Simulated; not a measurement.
**HBr: geometry relaxation**

- system: HBr
- method: RKS PBE0-D4/def2-TZVP

Figures and captions count atoms from 1; the log counts them from 0 in places.

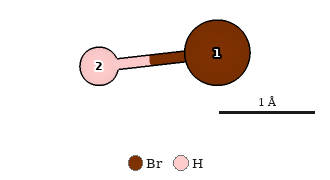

The structure as given in the input (ball-and-stick view, seen at a tilt; atoms are numbered from 1 in the order of the input). Bond lengths as drawn: Br–H 1.42 Å.

## Input file
```yaml
crystal:
  periodic: [false, false, false]
  atoms:
    - {symbol: Br, position_ang: [0.396809, -3.492504, 0.980715]}
    - {symbol: H, position_ang: [0.715723, -2.145411, 0.654438]}
basis:
  gaussian: {orbitals: def2-TZVP}
hamiltonian: {xc: pbe0, dispersion: d4}
relax: {f_tol: 0.005, max_steps: 200}
```

Run on 8 threads of Arm Neoverse V1, 23 GiB of memory available, shared host.

Command:
```bash
dft run in.yaml --threads 8 --pin off --events-out ev --progress --plain --max-ram 19148MiB
```

## Output
```
Functional definition: PBE0
  name "PBE0"
  cite "Adamo & Barone, J. Chem. Phys. 110, 6158 (1999) doi:10.1063/1.478522"
  cite "Perdew, Burke & Ernzerhof, Phys. Rev. Lett. 77, 3865 (1996) doi:10.1103/PhysRevLett.77.3865"
  parent pbe
  parameter a = 0.25
  parameter kappa = 0.804
  parameter beta = 0.06672455060314922
  exchange = (1 - a)*pbe_x(kappa = kappa, mu = beta*pi^2/3) + a*exact_x
  correlation = pbe_c(beta = beta)
457 factors; their error is unknown
mean field evaluation 1: about -70054.0303 eV, gradient 6.5e0 eV
mean field evaluation 2: about -70054.0970 eV, gradient 3.5e0 eV
mean field evaluation 4: about -70054.1321 eV, gradient 7.0e-2 eV
mean field evaluation 8: about -70054.5727 eV, gradient 7.7e-3 eV
mean field -70054.57274355 eV, -2574.4580636305 hartree, gradient 2.1e-5 eV, S^2 0.000000; 0 other end points of the search recorded, 0 dependent functions left out
the calculation of the forces begins
reference -70054.57276083 eV, -2574.4580642655 hartree; 18, 18 occupied and 36, 36 virtual orbitals, 457 factors
relax step   1: F+E_penalty+E_count = -70054.57826344 eV  Δ(F+E_penalty+E_count) = +0.000e0 eV  max|allowed force component| = 4.204e-2 eV/Å  Δτ_max = 0.0000 Å  (23 SCF iters, accepted)
these checks for a lower state are left out or cut short: starts, cluster_reference, orbital_swaps, neighbouring_geometries, increment
457 factors; their error is unknown
mean field evaluation 16: about -70054.1322 eV, gradient 1.2e-4 eV
mean field -70054.57278082 eV, -2574.4580650001 hartree, gradient 9.2e-6 eV, S^2 0.000000; 0 other end points of the search recorded, 0 dependent functions left out
the calculation of the forces begins
reference -70054.57279809 eV, -2574.4580656350 hartree; 18, 18 occupied and 36, 36 virtual orbitals, 457 factors
relax step   2: F+E_penalty+E_count = -70054.57830024 eV  Δ(F+E_penalty+E_count) = -3.680e-5 eV  max|allowed force component| = 7.609e-3 eV/Å  Δτ_max = 0.0007 Å  (29 SCF iters, accepted)
these checks for a lower state are left out or cut short: starts, cluster_reference, orbital_swaps, neighbouring_geometries, increment
457 factors; their error is unknown
mean field -70054.57278216 eV, -2574.4580650494 hartree, gradient 9.1e-6 eV, S^2 0.000000; 0 other end points of the search recorded, 0 dependent functions left out
the calculation of the forces begins
reference -70054.57279943 eV, -2574.4580656843 hartree; 18, 18 occupied and 36, 36 virtual orbitals, 457 factors
relax step   3: F+E_penalty+E_count = -70054.57830148 eV  Δ(F+E_penalty+E_count) = -1.240e-6 eV  max|allowed force component| = 1.157e-5 eV/Å  Δτ_max = 0.0002 Å  (29 SCF iters, accepted)
457 factors; their error is unknown
mean field evaluation 32: about -70054.1322 eV, gradient 1.2e-4 eV
```

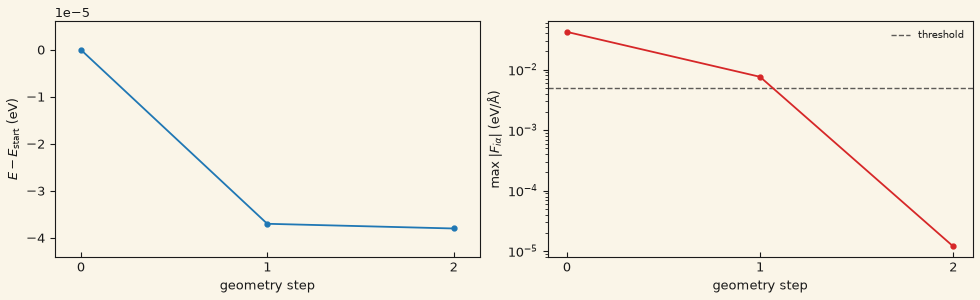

Progress of the relaxation, step by step (the first geometry is step 0 here and step 1 in the log). Over 2 geometry steps the energy falls by next to nothing (0.0 eV). Largest force component: 0.042 eV/Å at the start, under 0.0001 eV/Å at the end. No atom moves by more than 0.005 Å after the best rigid fit.

```
mean field -70054.57278216 eV, -2574.4580650494 hartree, gradient 9.1e-6 eV, S^2 0.000000; 1 other end points of the search recorded, 0 dependent functions left out
the calculation of the forces begins
reference -70054.57279943 eV, -2574.4580656843 hartree; 18, 18 occupied and 36, 36 virtual orbitals, 457 factors
Total energy: -70054.57831875 eV, -2574.4582685156 hartree
Atom 0 at     0.397001    -3.491693     0.980519 Å, force    -0.000003    -0.000012     0.000003 eV/Å
Atom 1 at     0.715531    -2.146222     0.654634 Å, force     0.000003     0.000012    -0.000003 eV/Å
Dipole moment:     0.044474     0.187857    -0.045500 e Å
```

## Trajectory as extended XYZ (Å, eV, eV/Å), 3 frames, from step=1 to step=3
```
2
Properties=species:S:1:pos:R:3:forces:R:3 step=1 energy=-70054.57826
Br    0.3968   -3.4925    0.9807    0.0100   0.0420  -0.0102
H     0.7157   -2.1454    0.6544   -0.0100  -0.0420   0.0102
2
Properties=species:S:1:pos:R:3:forces:R:3 step=2 energy=-70054.57830
Br    0.3970   -3.4918    0.9806    0.0018   0.0076  -0.0018
H     0.7156   -2.1461    0.6546   -0.0018  -0.0076   0.0018
2
Properties=species:S:1:pos:R:3:forces:R:3 step=3 energy=-70054.57830
Br    0.3970   -3.4917    0.9805    0.0000   0.0000   0.0000
H     0.7155   -2.1462    0.6546    0.0000   0.0000   0.0000
```

## Key numbers

| quantity | value |
| --- | --- |
| outcome | converged |
| total energy | −70054.5783 eV |
| mean-field energy | −70054.5728 eV |
| dispersion energy | −0.0055 eV |
| SCF solution under orbital rotations | stable |
| largest force (length of the vector) at the end | under 0.001 eV/Å |
| dipole moment | 0.95 D |
| wall time | 0.65 s (CPU time 3.1 s) |
| peak memory | 0.5 GiB |
